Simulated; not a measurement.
# Lattice dynamics of YbP (Fm-3m), part 2 of 2

Wanted: phonon frequencies of YbP (Fm-3m) and what follows from them.

DFT PBEsol+U, scalar-relativistic, plane waves, PAW.

So far. Step 3 (Tight relaxation): The forces vanish by symmetry and the pressure is 0.000 GPa, within the tolerances set. The cell now holds 22.02 Å³/atom. The relaxed cell has a = 5.606 Å (conventional setting).

## Step 4: Zone-centre response

The zone centre comes first: it holds the modes that light can see, as far as symmetry allows. No field response is asked, since the mesh shows no gap.

File input.yaml:

```yaml
crystal:
  lattice:
    - [0.0, 2.803001871, 2.803001871]
    - [2.803001871, 0.0, 2.803001871]
    - [2.803001871, 2.803001871, 0.0]
  atoms:
    - { symbol: Yb, position: [0.5, 0.5, 0.5] }
    - { symbol: P, position: [0.0, 0.0, 0.0] }
kpoints:
  mp_grid: { grid: [16, 16, 16] }
hamiltonian:
  xc: pbesol
  hubbard: { sites: [{ species: Yb, l: f, u_eff: 6.0 }] }
scf:
  occupations: { method: methfessel_paxton, width: 0.2 }
  convergence: { dr2_threshold: 1.0e-10 }
output:
  eigenvalues: true
phonons:
  method: dfpt
```

Started as:

```sh
> dft run input.yaml --threads 8 --pin off --max-ram 14336MiB --backend cpu --events-out ev --progress --plain --runs-dir out
```

Numbers of over 12 decimals in the logs are rounded to 6 here.

The program printed:

```text
[...]
Crystal: 2 atoms, lattice volume = 44.045 Å³
Basis set: ecut = 420 eV, 869 PW (Γ), exchange–correlation on 54×54×54 points (8 copies of the dense FFT grid, shifted against one another)
Bands: 19, of which v1, the nominal top of the filled ones, is band 15 counted from 1 (14 counted from 0)
Symmetry: 48 space group operations
k-points: 349 of 4096 (irreducible under 8 space group operations, time reversal used)
[...]
SCF iter  12: F=-14418.019401 eV  HF=-14418.019401 eV  |F-HF|=5.46e-12  |Δ(HF+E_count)|=  1.27e-11  S|Δr|=    0.00e0  Δρ=2.18e-7  dr2=1.29e-11  ethr=1.00e-12  ⟨swp⟩=8.7  Hψ=46215  notcnv=0
SCF 1 converged in 12 iterations: F = -14418.019401 eV  dr2 = 1.29e-11
[...]
DFPT response loops at Γ: preconditioner auto → Kerker (q_TF=auto, 2.545 Å⁻¹) (partly filled bands, converged f_vac=0.000); β = 1.00, the filter's whole step (`scf.mixing.beta` (0.50) is not read by the response loops under this deck's `scf.mixing.preconditioner`; to damp them name `kerker` or `kerker_dos`, under which they read `scf.mixing.beta`, and type it under 1.00, their step now; both keys bind the ground state too); Broyden in place of MSR1
SCF converged after 12 iterations
[...]
Free energy (F): -14418.019401 eV
[...]
Internal energy: -14418.021256 eV  (E = F + TS)
E sigma→0 (E₀):  -14418.019864 eV
Entropy (-TS):   0.001855 eV (0.928 meV/atom)
Fermi energy:    10.445652 eV
[...]
--- Band table (eV; the first three rows and the last of 349) ---
  k-point 0: bands = [... 11 lower, 9.3968, 12.0545, 12.0545, 12.0545, 13.8519, 13.8519, 13.8519, 14.8475]
  k-point 1: bands = [... 11 lower, 9.3970, 11.6989, 11.8640, 11.8640, 13.9605, 13.9605, 13.9749, 15.0803]
  k-point 2: bands = [... 11 lower, 9.3974, 10.9888, 11.4472, 11.4472, 14.1245, 14.2207, 14.2207, 15.6854]
  k-point 348: bands = [... 11 lower, 9.4514, 9.4514, 9.4589, 9.7377, 15.2609, 15.2609, 15.8607, 18.3256]
Occupation matrices written to <dir>
--- Phonons (Γ-DFPT): 2 representative perturbations + reference, on 349 of 4096 k-points (Σ response iterations 24) ---
  k mesh reduced under 8 symmetry operations, with k and −k counted as one. Each operation leaves every solved perturbation unchanged. A smaller set is not considered because the run has a Hubbard term
  ASR residual: 1.178e-4 → 0.000e0 eV/Å²; symmetrization residual: 5.317e-7 eV/Å²
  ASR residual per site (eV/Å²): 1.18e-4 1.02e-4
  Γ frequencies (cm⁻¹): 0.00 0.00 0.00 246.66 246.66 246.66
  non-analytic LO–TO correction: not included (Born effective charges unavailable; polar crystals: no LO–TO splitting at Γ)
```

The job ended after 18 s (8 threads of Intel Xeon 6975P-C (Granite Rapids), shared host; peak memory 1.3 GiB; 1.9 min of CPU time).

This step gave:

```
sum-rule residual before enforcement                    : 1.18e-4 eV/Å²
point group                                             : m-3m
highest optical mode at the zone centre (no LO-TO term) : 246.7 cm⁻¹
lowest optical zone-centre mode                         : 246.7 cm⁻¹
```

Patterns of degenerate modes are one choice out of their space. Modes at Γ, with each element's share of the kinetic energy:

```
mode  frequency (cm⁻¹)  symmetry  Yb %  P %
   1               0.0  acoustic    85   15
   2               0.0  acoustic    85   15
   3               0.0  acoustic    85   15
   4             246.7       T1u    15   85
   5             246.7       T1u    15   85
   6             246.7       T1u    15   85
```

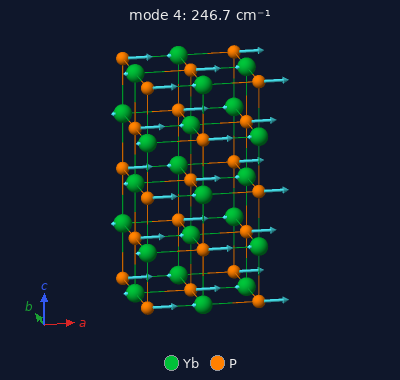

Displacement patterns of mode 4 at Γ; arrows are exaggerated. 1×1×2 conventional cells are drawn. Some periodic images of atoms are drawn too.

Before it was imposed, the acoustic sum rule was missed by 1.2e-4 eV/Å². Small misses are needed for a sound result but don't prove that mesh and cutoff are converged. The lowest optical mode is real, 247 cm⁻¹.

## Step 5: The dispersion

Stability and thermal properties need the whole zone. Linear response on a 4×4×4 q mesh gives force constants as far as a supercell of that size would.

input.yaml: that of step 4 with these lines changed.

```diff
@@ -20 +20,8 @@
   method: dfpt
+  qmesh: [4, 4, 4]
+  temperatures: { t_max: 1000, t_step: 50 }
+  qpath:
+    path:
+      - [[0.0, 0.0, 0.0], [0.5, 0.0, 0.5], [0.625, 0.25, 0.625]]
+      - [[0.375, 0.375, 0.75], [0.0, 0.0, 0.0], [0.5, 0.5, 0.5], [0.5, 0.25, 0.75], [0.5, 0.0, 0.5]]
+    npoints: 10
```

The program printed:

```text
[...]
Crystal: 2 atoms, lattice volume = 44.045 Å³
Basis set: ecut = 420 eV, 869 PW (Γ), exchange–correlation on 54×54×54 points (8 copies of the dense FFT grid, shifted against one another)
Bands: 19, of which v1, the nominal top of the filled ones, is band 15 counted from 1 (14 counted from 0)
Symmetry: 48 space group operations
k-points: 349 of 4096 (irreducible under 8 space group operations, time reversal used)
[...]
SCF iter  12: F=-14418.019401 eV  HF=-14418.019401 eV  |F-HF|=5.46e-12  |Δ(HF+E_count)|=  1.27e-11  S|Δr|=    0.00e0  Δρ=2.18e-7  dr2=1.29e-11  ethr=1.00e-12  ⟨swp⟩=8.7  Hψ=46215  notcnv=0
SCF 1 converged in 12 iterations: F = -14418.019401 eV  dr2 = 1.29e-11
[...]
phonons: the bands overlap, so this run is a metal and interpolates without the dipole-dipole term. If the crystal is really an insulator or semiconductor, its LO-TO splitting is missing
[...]
NSCF: frozen V_eff on 145 k-points
WARN: eigensolver did not converge in 31 slots of this pass, the one above among them; of largest residual over every band (k=67): 1 band(s) unlocked (lowest unlocked band 18, counted from 0; max residual 2.33e-1 eV among the unlocked bands, 2.33e-1 eV over every band); of lowest unlocked band (k=5): band 18
[...]
DFPT response loops at q = (0, 0, 0.25) (fractional): preconditioner auto → Kerker (q_TF=auto, 2.545 Å⁻¹) (partly filled bands, converged f_vac=0.000); β = 1.00, the filter's whole step (`scf.mixing.beta` (0.50) is not read by the response loops under this deck's `scf.mixing.preconditioner`; to damp them name `kerker` or `kerker_dos`, under which they read `scf.mixing.beta`, and type it under 1.00, their step now; both keys bind the ground state too); Anderson in place of MSR1; while a model of the screening serves, it and β = 1 on shorter waves in the place of filter and β
[...]
SCF converged after 12 iterations
[...]
Free energy (F): -14418.019401 eV
[...]
Internal energy: -14418.021256 eV  (E = F + TS)
E sigma→0 (E₀):  -14418.019864 eV
Entropy (-TS):   0.001855 eV (0.928 meV/atom)
Fermi energy:    10.445652 eV
[...]
--- Band table (eV; the first three rows and the last of 349) ---
  k-point 0: bands = [... 11 lower, 9.3968, 12.0545, 12.0545, 12.0545, 13.8519, 13.8519, 13.8519, 14.8475]
  k-point 1: bands = [... 11 lower, 9.3970, 11.6989, 11.8640, 11.8640, 13.9605, 13.9605, 13.9749, 15.0803]
  k-point 2: bands = [... 11 lower, 9.3974, 10.9888, 11.4472, 11.4472, 14.1245, 14.2207, 14.2207, 15.6854]
  k-point 348: bands = [... 11 lower, 9.4514, 9.4514, 9.4589, 9.7377, 15.2609, 15.2609, 15.8607, 18.3256]
Occupation matrices written to <dir>
[...]
ASR residual: 1.178e-4 → 0.000e0 eV/Å²; symmetrization residual: 5.317e-7 eV/Å²
  ASR residual per site (eV/Å²): 1.18e-4 1.02e-4
  Γ frequencies (cm⁻¹): 0.00 0.00 0.00 246.66 246.66 246.66
--- Phonons (arbitrary-q DFPT): 8 irreducible q on the 4×4×4 mesh ---
  q = [0.0000, 0.0000, 0.0000] (star 1, of the zone-centre solve; hermiticity 1.81e-7, symmetrization 4.13e-13): -0.00 0.00 0.00 246.66 246.66 246.66
  q = [0.0000, 0.0000, 0.2500] (star 8, 2 solved perturbations in 2176 linear systems a pass and spin channel, the states on 816 of 4096 k-point pairs; hermiticity 4.87e-10, symmetrization 1.46e-12): 65.17 65.17 80.14 221.53 221.53 222.46
[...]
sum rule: each row above includes the acoustic sum rule's correction from the zone centre's row sums; it moved no ω² by more than (0.95 cm⁻¹)²
  mesh force constants: q→R imaginary residual 5.29e-18; ASR residual 1.178e-4 → 0.000e0 eV/Å²; symmetrization residual 3.997e-15 eV/Å²
  interpolated dispersion: 62 rows × 6 modes
  density of states and harmonic sums: on the 20×20×20 q-mesh, interpolated from the force constants of a 4×4×4 supercell (no non-analytic term)
  largest difference from the sums on the solved wave vectors: F 1.57e-2 eV, S 1.97e-5 and C_V 4.01e-6 eV/K
  zero-point energy: 0.055798 eV/cell   skipped modes (ω ≤ 0): 3   left out of the sums: 6.25e-5 of the cell's modes: C_V's classical limit lies that fraction below 3 k_B per atom; for a crystal, a wire or a layer, F and S can be off by more, and a phonons.interpolated_qmesh denser along its periods is the remedy for the sampling
```

Wall time 5.6 min (8 threads); peak memory 11 GiB.

This step gave:

```yaml
lowest_frequency_on_the_path: 0 cm⁻¹
highest_frequency_on_the_path_or_at_a_solved_wavevector: 246.7 cm⁻¹
mean_frequency: 150 cm⁻¹
debye_temperature_second_moment: 308 K
logarithmic_mean_frequency: 130.9 cm⁻¹
lowest_mode_on_the_q_mesh_acoustic_modes_at_gamma_apart: 40.91 cm⁻¹
zero_point_energy_per_atom: 27.9 meV
heat_capacity_at_300_k: 23.69 J/(mol atoms K)
vibrational_entropy_at_300_k: 37.19 J/(mol atoms K)
edges_of_the_widest_gap_between_branches_on_path_and_mesh: 116.3, 167.6 cm⁻¹
```

Frequencies (cm⁻¹) solved at each irreducible wavevector; negative means imaginary. Frequencies by wavevector, by row:

```
q in reciprocal lattice units  star  mode 1  mode 2  mode 3  mode 4  mode 5  mode 6
                        0 0 0     1       0       0       0   246.7   246.7   246.7
                     0 0 0.25     8    65.2    65.2    80.1   221.5   221.5   222.5
                     0 0 -0.5     4   100.2   100.2   116.3     189   200.3   200.3
                  0 0.25 0.25     6    40.9    40.9   107.8   197.1   241.6   241.6
                  0 0.25 -0.5    24    78.7    84.5    99.5   209.7   222.1   226.8
                 0 0.25 -0.25    12    61.3   100.3   111.6   189.1   193.4   234.8
                  0 -0.5 -0.5     3    61.5    61.5    95.4   239.6   239.6   245.2
              0.25 -0.5 -0.25     6    75.7    75.7     102   167.6   235.4   235.4
```

Interpolated from a 4×4×4 q mesh. Phonon branches along the path, in cm⁻¹:

```
    point  branch 1  branch 2  branch 3  branch 4  branch 5  branch 6
        Γ         0         0         0       247       247       247
        X        62        62        95       240       240       245
        U        78        86        87       207       218       241
jump to K        78        86        87       207       218       241
        Γ         0         0         0       247       247       247
        L       100       100       116       189       200       200
        W        76        76       102       168       235       235
        X        62        62        95       240       240       245
```

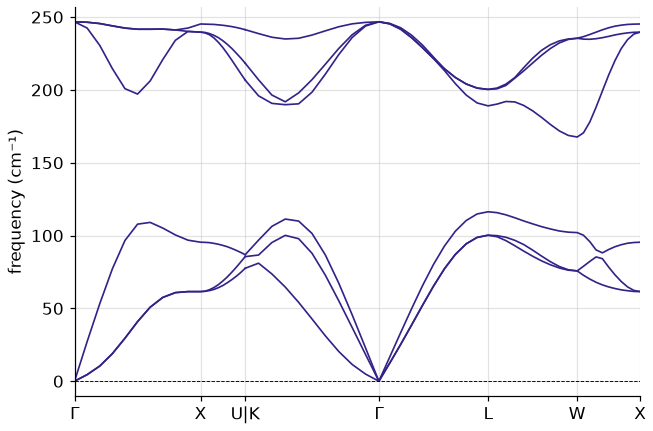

Phonon branches along the path.

The phonon density of states has structure finer than the step of the table below, so its rows give means over 10 cm⁻¹, whole bins alone (the curve runs from 1 to 247 cm⁻¹). Peaks (cm⁻¹: height): 99.0: 0.0639, 109.0: 0.0798, 199.0: 0.0666, 235.0: 0.110.

Tetrahedra on a 20×20×20 mesh, mean over bins of 2 cm-1. Interpolated from a 4×4×4 q mesh. Table of phonon density of states by wavenumber; means over each step:

```
wavenumber (cm⁻¹)  phonon density of states (1/cm⁻¹/cell)
               10                                 0.00100
               20                                 0.00293
               30                                 0.00503
               40                                 0.00784
               50                                  0.0122
               60                                  0.0268
               70                                  0.0427
               80                                  0.0494
               90                                  0.0552
              100                                  0.0526
              110                                  0.0439
              120                                  5.3e-4
              130                                       0
              140                                       0
              150                                       0
              160                                       0
              170                                 0.00159
              180                                 0.00796
              190                                  0.0275
              200                                  0.0519
              210                                  0.0411
              220                                  0.0431
              230                                  0.0651
              240                                  0.0606
```

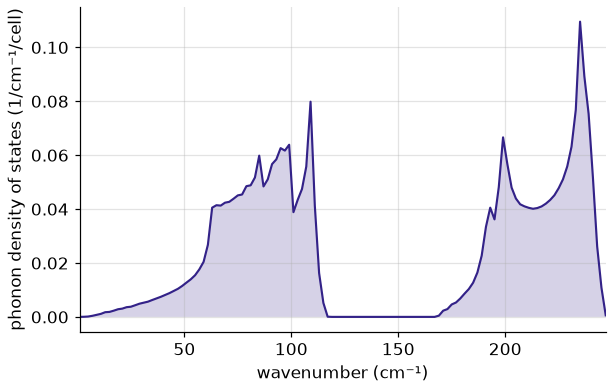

Phonon density of states, plotted against wavenumber.

The partial phonon density of states has structure finer than the step of the table below, so its rows give means over 20 cm⁻¹, whole bins alone (the curve runs from -10 to 264 cm⁻¹). Peaks (cm⁻¹: height): P 198.6: 0.0557, 214.1: 0.0435, 236.5: 0.0774; Yb 96.9: 0.0563, 108.9: 0.0587, 236.5: 0.0123.

Phonopy on the run's constants, 17x17x17 mesh, Gaussian sigma 2.0 cm-1. Interpolated from a 4×4×4 q mesh. Partial phonon density of states against wavenumber; means over each step; values in 1/cm⁻¹/cell:

```
wavenumber (cm⁻¹)        P       Yb
                0   4.0e-5   2.2e-4
               20   4.7e-4  0.00253
               40  0.00124  0.00683
               60  0.00382   0.0234
               80  0.00534   0.0428
              100  0.00277   0.0520
              120   1.6e-4  0.00835
              140        0        0
              160   2.4e-4   1.8e-6
              180  0.00973   2.4e-4
              200   0.0427  0.00201
              220   0.0399  0.00475
              240   0.0436  0.00685
```

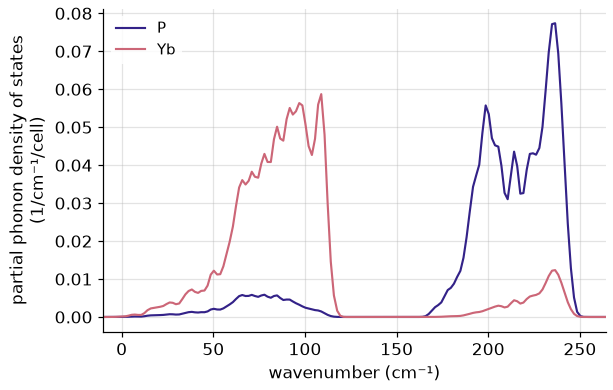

Partial phonon density of states, plotted against wavenumber.

Second derivatives of the energy by pair, one row for each kind of neighbour of each atom listed. Each entry sums the pair over the periodic images of the supercell that the q mesh stands for, and in a polar crystal it holds the long-range dipole part too. Force constants by pair, by row:

```
atom  neighbour  distance (Å)  third of the trace (eV/Å²)  along the pair's line (eV/Å²)
 Yb1     itself             0                       7.282                              –
 Yb1          P         2.803                     -0.9229                         -2.474
 Yb1         Yb         3.964                     -0.1031                        -0.3923
 Yb1          P         4.855                     -0.0081                         0.0155
 Yb1         Yb         5.606                      0.0122                         0.0579
 Yb1          P         6.268                     -0.0186                        -0.0512
 Yb1         Yb         6.866                     -0.0087                        -0.0255
  P2     itself             0                       4.944                              –
  P2         Yb         2.803                     -0.9229                         -2.474
  P2          P         3.964                      0.0117                        -0.0288
  P2         Yb         4.855                     -0.0081                         0.0155
  P2          P         5.606                      0.1185                         0.3682
  P2         Yb         6.268                     -0.0186                        -0.0512
  P2          P         6.866                     -0.0154                        -0.0493
```

Harmonic thermodynamic functions per atom, from the density of states. Interpolated from a 4×4×4 q mesh. Thermodynamic functions, by row:

```
T (K)  F_vib (meV/atom)  S (J/mol-atom/K)  C_V (J/mol-atom/K)
    0              27.9                 0                   0
   50             27.05              5.07                8.91
  100             22.08                14                16.9
  200             -0.11             27.84               22.29
  300            -34.08             37.19               23.69
  400            -76.37             44.09               24.23
  500              -125             49.53               24.48
  600            -178.7             54.01               24.62
  700            -236.7             57.81                24.7
  800            -298.4             61.11               24.76
  900            -363.2             64.03                24.8
 1000              -431             66.64               24.82
```

Harmonic mean-square displacement, third of the trace. Interpolated from a 4×4×4 q mesh. Mean square displacements, by row:

```
T (K)  Yb1 U_eq (Å²)  P2 U_eq (Å²)
    0        0.00123       0.00309
  100        0.00332       0.00515
  300        0.00935       0.01243
  600        0.01859       0.02422
```

Symmetry leaves 8 wavevectors to solve. The lowest mode among them, the acoustic zeros apart, lies at q = (0, 0.25, 0.25) and is real, 40.9 cm⁻¹.

## Step 6: What came out

| Quantity | Value |
| --- | --- |
| space group after relaxation (within 0.01 Å) | Fm-3m |
| volume per atom | 22.0 Å³ |
| electronic character | no gap on this mesh |
| highest optical mode at the zone centre (no LO-TO term) | 247 cm⁻¹ |
| lowest optical zone-centre mode | 247 cm⁻¹ |
| lowest mode on the q mesh (acoustic modes at Γ apart) | 40.9 cm⁻¹ |
| highest frequency on the path or at a solved wavevector | 247 cm⁻¹ |
| zero-point energy per atom | 27.9 meV |
| heat capacity at 300 K | 23.7 J/(mol atoms K) |
| vibrational entropy at 300 K | 37.2 J/(mol atoms K) |
| Debye temperature (second moment) | 308 K |
| imaginary modes on the 4×4×4 q mesh | none |

What this shows: The structure is a minimum as far as tested: no mode is imaginary at the 8 irreducible wavevectors of the 4×4×4 mesh, and the softest away from the acoustic zeros lies at 41 cm⁻¹. The optical modes at Γ form one degenerate level at 247 cm⁻¹. The highest mode in this list at Γ, 246.7 cm⁻¹, is mostly motion of P (85 % of the kinetic energy). On the path and the mesh, the widest gap between branches runs from 116 to 168 cm⁻¹. With no gap, or one that is small against the smearing, the frequencies hang on the k mesh and the smearing, most of all near Kohn anomalies. The phonon runs are without spin polarisation, although the cell has an odd electron count. Spin-orbit coupling is left out, which can matter for the heavy elements here. A phonon run warned that its eigensolver left some bands unconverged in a pass. These are harmonic frequencies at zero temperature: anharmonic shifts, linewidths and thermal expansion are left out.

[Logs are printed without paths, hosts, clocks, repeated set-up lines and the standing remarks that a program may print on its own settings, such as how far it seeks lower states.]

[Hosts, paths, dates, database ids (printed as entryN), source tags and the programs' standing remarks are cut or masked in the printed files.]
